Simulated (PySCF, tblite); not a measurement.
# C2H4: fragmentation of the cation

Wanted: fragmentation of the cation for C2H4 (`C=C`).

Programs: tblite 0.8.0 and PySCF 2.14.0, with routines of our own; each step states its level. All values are computed. Atoms count from 0.

**What was measured.**

Ethylene is a planar molecule of D₂h symmetry, its two CH₂ groups joined by a σ and a π bond, and the spin–spin couplings map this framework. They were measured by ¹³C NMR on gaseous, doubly enriched ¹³C₂H₄ at room temperature and extrapolated to zero density. The one-bond couplings are ¹J(C,C) = 67.92 ± 0.02 Hz and ¹J(C,H) = 156.03 ± 0.02 Hz, and ²J(C,H) is −2.55 Hz [1]. Between protons the coupling is 2.53 Hz within a CH₂ group, 11.81 Hz cis and 19.18 Hz trans across the double bond, each ± 0.02 Hz [1]. The absolute shieldings of the isolated molecule, referenced to external liquid TMS, are 64.367 ± 0.003 ppm for ¹³C and 25.462 ± 0.002 ppm for ¹H [1].

The molecular symmetry divides the vibrations into infrared-active and infrared-inactive sets. Gas-phase fundamentals quoted from earlier work include the active modes ν₇ (CH₂ wag) at 949.3, ν₁₂ (CH₂ scissoring) at 1443.5, ν₁₁ (CH stretch) at 2988.7 and ν₉ (CH stretch) at 3105.5 cm⁻¹, and the inactive ν₈ at 943 and ν₃ (scissoring) at 1342 cm⁻¹ [4]. Anharmonicity is decisive for the CH stretches, whose harmonic wavenumbers lie higher by roughly 150 cm⁻¹.

Condensed surroundings move these bands unevenly. For ethylene held in a type I clathrate hydrate at 6 K, tentative assignments put ν₇ at 949.54, a component of ν₁₂ at 1434.79, ν₁₁ at 2974.33 and ν₉ at 3090.16 cm⁻¹ [4]. The wag is thus almost unmoved, while the CH stretches fall by 14–15 cm⁻¹. Bands tentatively given to ν₈ (937.25), ν₄ (1023.79), ν₆ (1222.66) and ν₃ (1338.13 cm⁻¹) also appear there [4], presumably because the water cage lowers the symmetry. Ethylene formed by adding hydrogen atoms to C₂H₂ ice at 10 K shows ν₇ at 956 and ν₁₂ at 1437 cm⁻¹ in reflection–absorption spectra [3]; the wag is here about 7 cm⁻¹ above its gas value.

Ethylene gas flowing in argon over activated carbon gave bands at 950, 1420, 2970 and 3129 cm⁻¹ [5]. The first agrees with ν₇. The others lie 19–24 cm⁻¹ from the nearest infrared-active gas-phase fundamentals listed here, possibly because they mark maxima of rotational envelopes, and are doubtful as band origins.

The π electrons give rise to the first strong absorption in the vacuum ultraviolet. At 1 mbar, ethylene gas shows a doublet with peaks at 172.8 and 174.1 nm [6], or 7.1–7.2 eV. The peaks stand on a continuum, and added argon shifts them to the red [6]. They fall where the π→3s Rydberg transition is known to begin, overlapping the broad π→π* band, so neither is a vertical π→π* energy.

Although it has no dipole moment, the neutral molecule binds a positron: resonant annihilation in low-pressure gas gives a binding energy of 20 ± 10 meV, the wide error bar reflecting additional uncertainties in the measurement [2].

Sources

[1] "Gas-Phase Studies of NMR Shielding and Indirect Spin–Spin Coupling in 13C-Enriched Ethane and Ethylene" (2024, doi:10.3390/molecules29184460)
[2] "Effect of chlorination on positron binding to hydrocarbons: experiment and theory" (2021, arXiv:2104.05338)
[3] "Formation of complex molecules in translucent clouds: Acetaldehyde, vinyl alcohol, ketene, and ethanol via nonenergetic processing of C2H2 ice" (2020, arXiv:2002.06971)
[4] "Infrared spectroscopy of clathrate hydrates for planetary science: the ethylene case" (2021, arXiv:2104.07107)
[5] "Ethylene Elimination Using Activated Carbons Obtained from Baru (Dipteryx alata vog.) Waste and Impregnated with Copper Oxide" (2024, doi:10.3390/molecules29122717)
[6] "Absorption spectroscopy of xenon and ethylene-noble gas mixtures at high pressure: Towards Bose-Einstein condensation of vacuum ultraviolet photons" (2016, arXiv:1608.00502)

Compared below:

NIST CCCBDB values in ase.data.cccbdb_ip reports, for the gas of C2H4: ionisation energy 10.68 eV (vertical); ionisation energy 10.51 eV (adiabatic).

The results are compared with them further down.

### Step 1. The system as given

6 atoms, charge 0, multiplicity 1; geometry from: start built from the parent or by distance geometry.

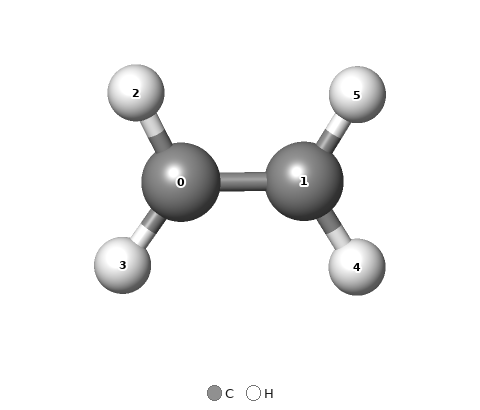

The starting geometry (carbon grey, hydrogen white).

### Step 2. Optimising the geometry with GFN2-xTB

What the job is given:

```
{"job": {"kind": "relax", "xc": "GFN2-xTB", "basis": "xTB"}, "charge": 0, "multiplicity": 1}
C     -0.652200    -0.060700    -0.012400
C      0.647500     0.036200    -0.020200
H     -1.213300     0.851800     0.142200
H     -1.188200    -0.981900    -0.175700
H      1.284900    -0.831700    -0.122800
H      1.127600     0.990200     0.145700
```

Started as:

```sh
$ OMP_NUM_THREADS=1 python redox_run.py task.json out
```

This one command runs all jobs of the session in turn.

The program printed:

```text
step      E/eV     max force
  0    -170.61730    1.004
  1    -170.62260    0.940
  2    -170.63184    0.367
  3    -170.63840    0.251
  4    -170.64441    0.347
  5    -170.64641    0.160
  6    -170.64725    0.098
  7    -170.64811    0.148
  8    -170.64884    0.149
  9    -170.64919    0.074
 10    -170.64934    0.047
 11    -170.64947    0.062
 12    -170.64960    0.075
 13    -170.64967    0.042
 14    -170.64969    0.010
```

Relaxation path:

```csv
step,energy from step 0 (eV),largest force (eV/Å)
0,0.0000,1.0041
1,-0.0053,0.9400
2,-0.0145,0.3669
3,-0.0211,0.2510
4,-0.0271,0.3467
5,-0.0291,0.1603
6,-0.0300,0.0982
7,-0.0308,0.1484
8,-0.0315,0.1494
9,-0.0319,0.0741
10,-0.0320,0.0469
11,-0.0322,0.0620
12,-0.0323,0.0755
13,-0.0324,0.0422
14,-0.0324,0.0100
```

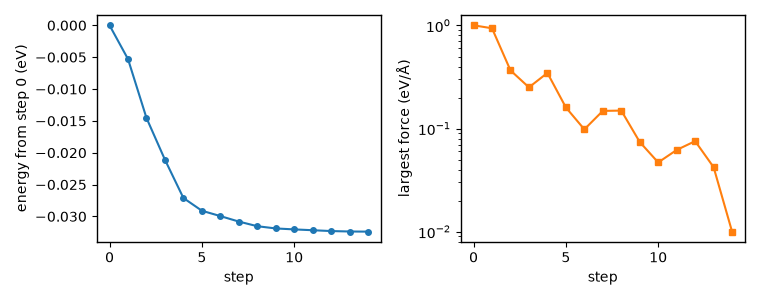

Energy and largest force along the relaxation.

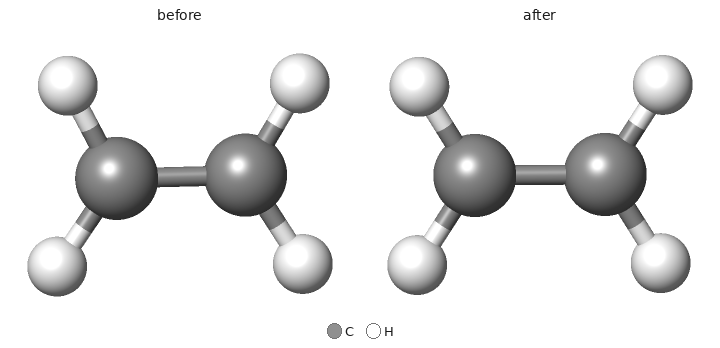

Before and after, at one scale.

Distances of close pairs at the start and the end, largest changes first:

```csv
bond,before (Å),after (Å),change (Å)
C0–C1,1.303,1.316,+0.013
C0–H2,1.082,1.078,-0.004
C1–H4,1.082,1.078,-0.004
C1–H5,1.081,1.078,-0.003
C0–H3,1.078,1.078,-0.000
```

The next job starts from the end point, and lists it.

### Step 3. Infrared spectrum with GFN2-xTB

What the job is given:

```
{"job": {"kind": "ir", "xc": "GFN2-xTB", "basis": "xTB"}, "charge": 0, "multiplicity": 1}
C     -0.656034    -0.037077    -0.013468
C      0.657990     0.038346    -0.001563
H     -1.278951     0.831379     0.126291
H     -1.173349    -0.970963    -0.161837
H      1.281457    -0.829644    -0.141361
H      1.175132     0.971940     0.148789
```

The program printed:

```text
mode    cm-1     km/mol
  1     841.4      3.68
  2     872.3      0.00
  3    1021.6     40.65
  4    1035.5      0.00
  5    1183.6      0.00
  6    1394.2      0.00
  7    1420.1      0.17
  8    1706.0      0.00
  9    3096.2      6.72
 10    3097.1     38.62
 11    3104.3      0.01
 12    3128.9     92.69
ZPE 130.998  H(298)-E 141.512  G(298)-E 76.221 kJ/mol  S 218.99 J/(mol K)
```

Which atoms move in the most intense modes:

| cm⁻¹ | km/mol | atoms |
| --- | --- | --- |
| 841 | 3.7 | H4 24 %, H5 24 %, H3 24 %, H2 24 % |
| 1022 | 40.6 | H3 21 %, H5 21 %, H2 21 %, H4 21 % |
| 1420 | 0.2 | H5 22 %, H4 22 %, H2 22 %, H3 22 % |
| 3096 | 6.7 | H2 41 %, H3 40 % |
| 3097 | 38.6 | H4 41 %, H5 40 % |
| 3129 | 92.7 | H5 23 %, H4 23 %, H3 22 %, H2 22 % |

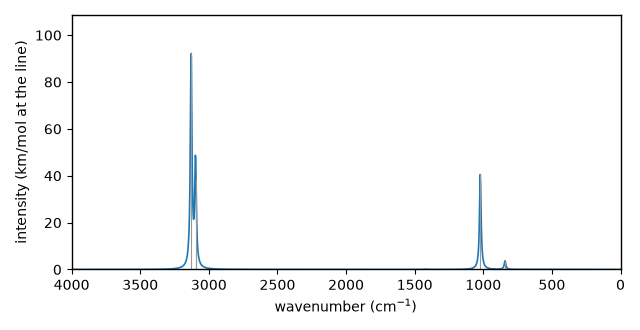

The infrared spectrum from these modes, unscaled. Lines are broadened to a width of 14 cm⁻¹ (Lorentzian).

### Step 4. Optimising the geometry at PBE0-D3(BJ)/def2-SVP

Settings changed since step 3:

```diff
@@ -1,2 +1,2 @@
-{"job": {"kind": "ir", "xc": "GFN2-xTB", "basis": "xTB"}, "charge": 0, "multiplicity": 1}
+{"job": {"xc": "PBE0", "basis": "def2-SVP", "d3": "d3bj", "grid": 1, "kind": "geom"}, "charge": 0, "multiplicity": 1}
 C     -0.656034    -0.037077    -0.013468
```

The program printed:

```text
step   0  E = -78.42641305  max force = 0.010838
step   1  E = -78.42741316  max force = 0.001936
step   2  E = -78.42741634  max force = 0.000111
optimisation converged
```

Run time: 1.5 s. Hardware: 1 thread of Arm Neoverse V1, shared host.

Relaxation path:

```csv
step,energy from step 0 (eV),largest force component (eV/Å)
0,0.0000,0.5573
1,-0.0272,0.0996
2,-0.0273,0.0057
```

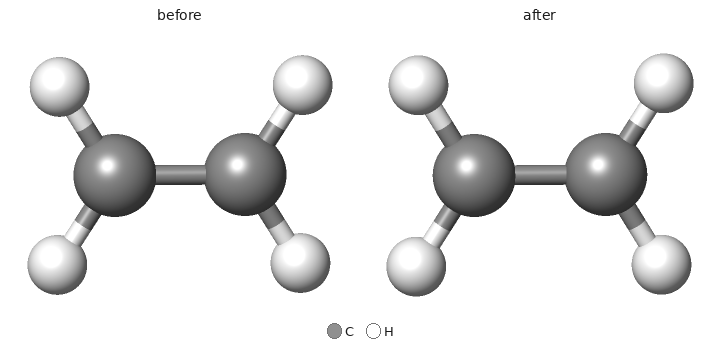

Before and after, at one scale.

Distances of close pairs at the start and the end, largest changes first:

```
 bond  before (Å)  after (Å)  change (Å)
C1–H5       1.078      1.094      +0.017
C1–H4       1.078      1.094      +0.017
C0–H3       1.078      1.094      +0.016
C0–H2       1.078      1.094      +0.016
C0–C1       1.316      1.331      +0.014
```

The end geometry stands in the next job.

| at the end point | value |
| --- | --- |
| point group (found at 0.08 Å tolerance) | D2h |
| rotational constants (GHz, main isotopes) | 144.6, 30.040, 24.872 |
| dipole moment (D) | 0.00 |

### Step 5. Harmonic vibrations (C2H4): PBE0-D3(BJ)/def2-SVP

What the job is given:

```
{"job": {"xc": "PBE0", "basis": "def2-SVP", "d3": "d3bj", "grid": 2, "kind": "hessian"}, "charge": 0, "multiplicity": 1}
C     -0.663145    -0.037698    -0.013767
C      0.665256     0.038829    -0.000570
H     -1.291271     0.847252     0.127173
H     -1.182607    -0.988777    -0.165921
H      1.293400    -0.846115    -0.141471
H      1.184698     0.989911     0.151626
```

The program printed:

```text
coarse grid: 4656 points
cycle   1  E = -78.3995267371  dE = -2.443e-02  |g| = 2.325e-01  |ddm| = 2.238e+00
cycle   2  E = -78.4010179643  dE = -1.491e-03  |g| = 2.258e-01  |ddm| = 4.300e-01
cycle   3  E = -78.4152448101  dE = -1.423e-02  |g| = 3.330e-03  |ddm| = 2.083e-01
cycle   4  E = -78.4152489445  dE = -4.134e-06  |g| = 5.850e-04  |ddm| = 4.969e-03
final grid: 43904 points
cycle   5  E = -78.4274254514  dE = -7.684e-06  |g| = 4.231e-03  |ddm| = 1.247e-02
cycle   6  E = -78.4274257038  dE = -2.524e-07  |g| = 4.161e-03  |ddm| = 7.518e-03
cycle   7  E = -78.4274305281  dE = -4.824e-06  |g| = 3.407e-05  |ddm| = 3.743e-03
cycle   8  E = -78.4274305284  dE = -3.071e-10  |g| = 7.765e-06  |ddm| = 6.135e-05
cycle   9  E = -78.4274305284  dE = -1.543e-11  |g| = 5.882e-07  |ddm| = 1.045e-05
converged SCF energy = -78.4274305284

mode    cm-1
  1     818.6
  2     967.8
  3     975.4
  4    1063.2
  5    1217.6
  6    1362.8
  7    1438.2
  8    1716.4
  9    3149.5
 10    3170.4
 11    3246.2
 12    3268.0
ZPE 133.947  H(298)-E 144.432  G(298)-E 79.077 kJ/mol  S 219.20 J/(mol K)
```

It took 8.3 s on 1 thread of Arm Neoverse V1, shared host; peak memory 0.63 GiB.

Zero-point energy 133.95 kJ/mol (xTB gave 131.00).

### Step 6. Optimising the geometry with GFN2-xTB

This step treats C2H4+ (doublet), labelled `[CH2][CH2+]` (the label fixes atoms and charge, not where charge and spin sit).

What the job is given:

```
{"job": {"kind": "relax", "xc": "GFN2-xTB", "basis": "xTB"}, "charge": 1, "multiplicity": 2}
C     -0.646900    -0.043800    -0.019000
C      0.654500     0.047500    -0.023600
H     -1.273800     0.839600     0.130400
H     -1.185100    -0.974200    -0.186500
H      1.290200    -0.850000    -0.130100
H      1.173700     0.988200     0.142800
```

The program printed:

```text
step      E/eV     max force
  0    -155.31960    2.048
  1    -155.32067    2.736
  2    -155.36946    0.463
  3    -155.38326    0.416
  4    -155.44077    0.590
  5    -155.44505    0.234
  6    -155.44713    0.157
  7    -155.44953    0.335
  8    -155.45500    0.601
  9    -155.46267    0.806
 10    -155.47458    0.861
 11    -155.50040    0.803
 12    -155.53503    0.891
 13    -155.55360    0.908
 14    -155.56583    0.522
 15    -155.56932    0.123
 16    -155.56992    0.067
 17    -155.57019    0.089
 18    -155.57037    0.055
 19    -155.57046    0.034
 20    -155.57054    0.041
 21    -155.57060    0.042
 22    -155.57063    0.024
 23    -155.57064    0.010
```

Relaxation path:

```csv
step,energy from step 0 (eV),largest force (eV/Å)
0,0.0000,2.0481
1,-0.0011,2.7360
2,-0.0499,0.4631
3,-0.0637,0.4161
4,-0.1212,0.5895
5,-0.1255,0.2339
6,-0.1275,0.1575
7,-0.1299,0.3352
8,-0.1354,0.6006
9,-0.1431,0.8060
10,-0.1550,0.8611
11,-0.1808,0.8034
12,-0.2154,0.8910
13,-0.2340,0.9077
14,-0.2462,0.5218
15,-0.2497,0.1227
16,-0.2503,0.0673
17,-0.2506,0.0886
18,-0.2508,0.0547
19,-0.2509,0.0343
20,-0.2509,0.0411
21,-0.2510,0.0420
22,-0.2510,0.0243
23,-0.2510,0.0101
```

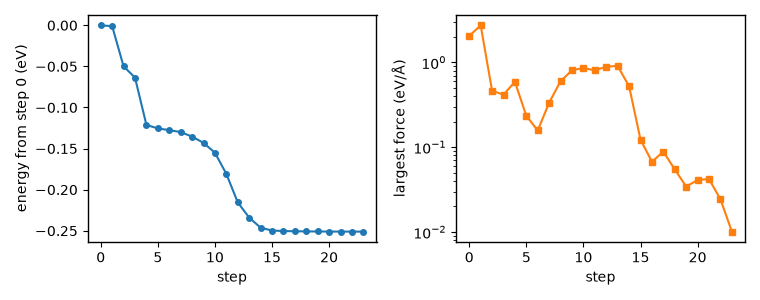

Energy and largest force along the relaxation.

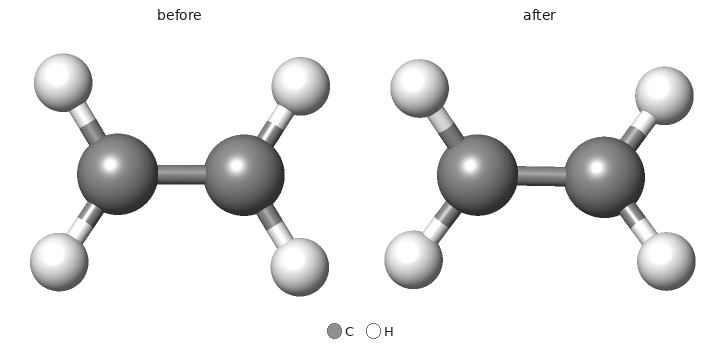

The geometry before (left) and after (right).

Distances of close pairs at the start and the end, largest changes first:

```csv
bond,before (Å),after (Å),change (Å)
C1–H5,1.087,1.097,+0.010
C0–H3,1.088,1.097,+0.009
C1–H4,1.105,1.097,-0.008
C0–H2,1.093,1.097,+0.004
C0–C1,1.305,1.307,+0.002
```

The end geometry stands in the next job.

### Step 7. Vibrational analysis with GFN2-xTB

What the job is given:

```
{"job": {"kind": "ir", "xc": "GFN2-xTB", "basis": "xTB"}, "charge": 1, "multiplicity": 2}
C     -0.650805    -0.034604    -0.020760
C      0.654040     0.039389    -0.006925
H     -1.331404     0.744208     0.344816
H     -1.226268    -0.887434    -0.401923
H      1.330093    -0.818766     0.093240
H      1.236920     0.964590    -0.094526
```

The program printed:

```text
mode    cm-1     km/mol
  1     645.9    102.73
  2     777.6    121.72
  3     798.3      0.01
  4     835.1      4.77
  5     960.8    124.42
  6    1173.0    298.20
  7    1180.5      0.09
  8    1573.1      0.00
  9    2831.5     17.44
 10    2857.1    319.36
 11    2878.3    274.76
 12    2912.3      0.09
ZPE 116.178  H(298)-E 127.282  G(298)-E 59.493 kJ/mol  S 227.37 J/(mol K)
```

Which atoms move in the most intense modes:

| cm⁻¹ | km/mol | atoms |
| --- | --- | --- |
| 646 | 102.7 | H5 23 %, H4 23 %, H2 23 %, H3 23 % |
| 778 | 121.7 | H3 19 %, H2 19 %, H5 18 %, H4 18 % |
| 835 | 4.8 | C1 19 %, C0 19 %, H3 16 %, H4 16 % |
| 961 | 124.4 | H2 18 %, H5 18 %, H3 18 %, H4 18 % |
| 1173 | 298.2 | H3 23 %, H2 23 %, H4 22 %, H5 22 % |
| 2832 | 17.4 | H3 24 %, H4 23 %, H5 22 %, H2 22 % |
| 2857 | 319.4 | H3 24 %, H5 23 %, H4 23 %, H2 21 % |
| 2878 | 274.8 | H2 26 %, H4 23 %, H3 23 %, H5 23 % |

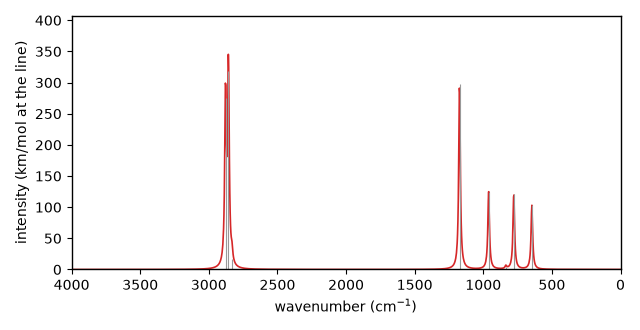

The infrared spectrum from these modes, unscaled. Lines are broadened to a width of 14 cm⁻¹ (Lorentzian).

### Step 8. Optimising the geometry at PBE0-D3(BJ)/def2-SVP

This step treats C2H4+ (doublet), labelled `[CH2][CH2+]` (the label fixes atoms and charge, not where charge and spin sit).

Settings changed since step 7:

```diff
@@ -1,2 +1,2 @@
-{"job": {"kind": "ir", "xc": "GFN2-xTB", "basis": "xTB"}, "charge": 1, "multiplicity": 2}
+{"job": {"xc": "PBE0", "basis": "def2-SVP", "d3": "d3bj", "grid": 1, "kind": "geom"}, "charge": 1, "multiplicity": 2}
 C     -0.650805    -0.034604    -0.020760
```

The program printed:

```text
step   0  E = -78.04241950  max force = 0.084698
step   1  E = -78.04753934  max force = 0.021385
step   2  E = -78.05014603  max force = 0.002099
step   3  E = -78.05032500  max force = 0.003309
step   4  E = -78.05035894  max force = 0.001288
step   5  E = -78.05036163  max force = 0.000102
optimisation converged
```

Run time: 3.8 s. Hardware: 1 thread of Arm Neoverse V1, shared host.

The steps of the relaxation:

```csv
step,energy from step 0 (eV),largest force component (eV/Å)
0,0.0000,4.3553
1,-0.1393,1.0997
2,-0.2102,0.1079
3,-0.2151,0.1702
4,-0.2160,0.0662
5,-0.2161,0.0052
```

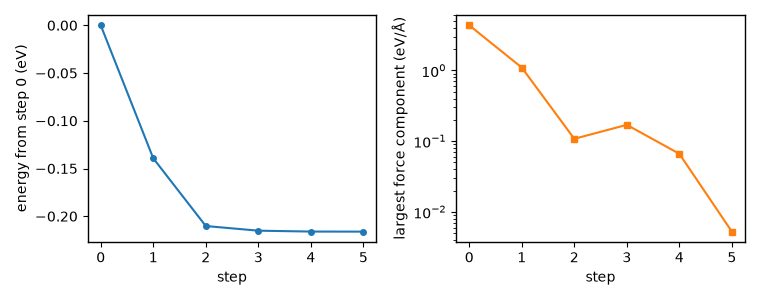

Energy and largest force along the relaxation.

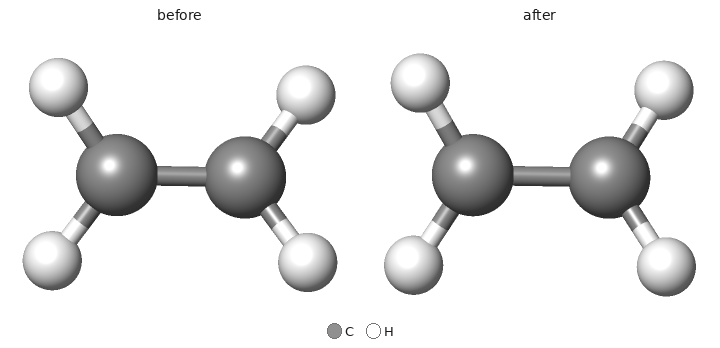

The geometry before (left) and after (right).

Distances of close pairs at the start and the end, largest changes first:

| bond | before (Å) | after (Å) | change (Å) |
| --- | --- | --- | --- |
| C0–C1 | 1.307 | 1.391 | +0.084 |
| C0–H2 | 1.097 | 1.102 | +0.005 |
| C1–H5 | 1.097 | 1.102 | +0.005 |
| C1–H4 | 1.097 | 1.102 | +0.005 |
| C0–H3 | 1.097 | 1.102 | +0.005 |

The end geometry stands in the next job.

```csv
at the end point,value
point group (found at 0.08 Å tolerance),D2
"rotational constants (GHz, main isotopes)","141.2, 27.610, 23.569"
⟨S²⟩,0.755
```

### Step 9. Harmonic vibrations (C2H4+ (doublet), [CH2][CH2+]): PBE0-D3(BJ)/def2-SVP

What the job is given:

```
{"job": {"xc": "PBE0", "basis": "def2-SVP", "d3": "d3bj", "grid": 2, "kind": "hessian"}, "charge": 1, "multiplicity": 2}
C     -0.692562    -0.038658    -0.021717
C      0.696469     0.041096    -0.007143
H     -1.315837     0.789835     0.351288
H     -1.209169    -0.932810    -0.405884
H      1.319362    -0.863365     0.081975
H      1.213520     1.010951    -0.084894
```

The program printed:

```text
coarse grid: 4656 points
cycle   1  E = -78.0232970806  dE =  2.613e-01  |g| = 1.384e-01  |ddm| = 1.549e+00
cycle   2  E = -78.0323784336  dE = -9.081e-03  |g| = 1.028e-01  |ddm| = 2.854e-01
cycle   3  E = -78.0384911909  dE = -6.113e-03  |g| = 1.059e-02  |ddm| = 1.010e-01
cycle   4  E = -78.0385885035  dE = -9.731e-05  |g| = 2.176e-03  |ddm| = 1.694e-02
cycle   5  E = -78.0385968402  dE = -8.337e-06  |g| = 7.976e-04  |ddm| = 4.337e-03
final grid: 43904 points
cycle   6  E = -78.0503658157  dE = -8.768e-06  |g| = 2.157e-03  |ddm| = 6.913e-03
cycle   7  E = -78.0503667998  dE = -9.841e-07  |g| = 1.771e-03  |ddm| = 3.583e-03
cycle   8  E = -78.0503686025  dE = -1.803e-06  |g| = 8.416e-05  |ddm| = 1.626e-03
cycle   9  E = -78.0503686122  dE = -9.710e-09  |g| = 3.677e-05  |ddm| = 1.436e-04
cycle  10  E = -78.0503686144  dE = -2.243e-09  |g| = 2.677e-05  |ddm| = 9.189e-05
cycle  11  E = -78.0503686149  dE = -4.965e-10  |g| = 5.404e-06  |ddm| = 3.108e-05
cycle  12  E = -78.0503686150  dE = -4.530e-11  |g| = 9.528e-07  |ddm| = 1.133e-05
converged SCF energy = -78.0503686150

mode    cm-1
  1     613.9
  2     772.4
  3     866.0
  4    1056.6
  5    1177.5
  6    1278.5
  7    1390.1
  8    1505.8
  9    3108.8
 10    3109.9
 11    3221.7
 12    3236.3
ZPE 127.628  H(298)-E 138.524  G(298)-E 70.697 kJ/mol  S 227.49 J/(mol K)
```

Wall time 16 s (1 thread of Arm Neoverse V1, shared host); peak memory 0.7 GiB.

Zero-point energy 127.63 kJ/mol (xTB gave 116.18).

### Step 10. Single point (C₂H₄): PBE0-D3(BJ)/def2-TZVP

Geometry: PBE0-D3(BJ)/def2-SVP.

What the job is given:

```
{"job": {"kind": "sp", "xc": "PBE0", "basis": "def2-TZVP", "d3": "d3bj", "grid": 2}, "charge": 0, "multiplicity": 1}
C     -0.663145    -0.037698    -0.013767
C      0.665256     0.038829    -0.000570
H     -1.291271     0.847252     0.127173
H     -1.182607    -0.988777    -0.165921
H      1.293400    -0.846115    -0.141471
H      1.184698     0.989911     0.151626
```

The program printed:

```text
coarse grid: 4656 points
cycle   1  E = -78.4990694445  dE = -1.290e-02  |g| = 2.710e-01  |ddm| = 1.565e+00
cycle   2  E = -78.4977949426  dE =  1.275e-03  |g| = 2.835e-01  |ddm| = 3.483e-01
cycle   3  E = -78.5190870967  dE = -2.129e-02  |g| = 4.784e-03  |ddm| = 1.859e-01
cycle   4  E = -78.5190940486  dE = -6.952e-06  |g| = 6.090e-04  |ddm| = 4.763e-03
final grid: 43904 points
cycle   5  E = -78.5138345019  dE = -1.855e-05  |g| = 4.650e-03  |ddm| = 2.303e-02
cycle   6  E = -78.5138341189  dE =  3.829e-07  |g| = 4.745e-03  |ddm| = 5.926e-03
cycle   7  E = -78.5138399513  dE = -5.832e-06  |g| = 1.054e-04  |ddm| = 2.978e-03
cycle   8  E = -78.5138399539  dE = -2.618e-09  |g| = 1.906e-05  |ddm| = 1.081e-04
converged SCF energy = -78.5138399539
```

It took 0.7 s on 1 thread of Arm Neoverse V1, shared host.

(Part 1 of 4 ends here.)
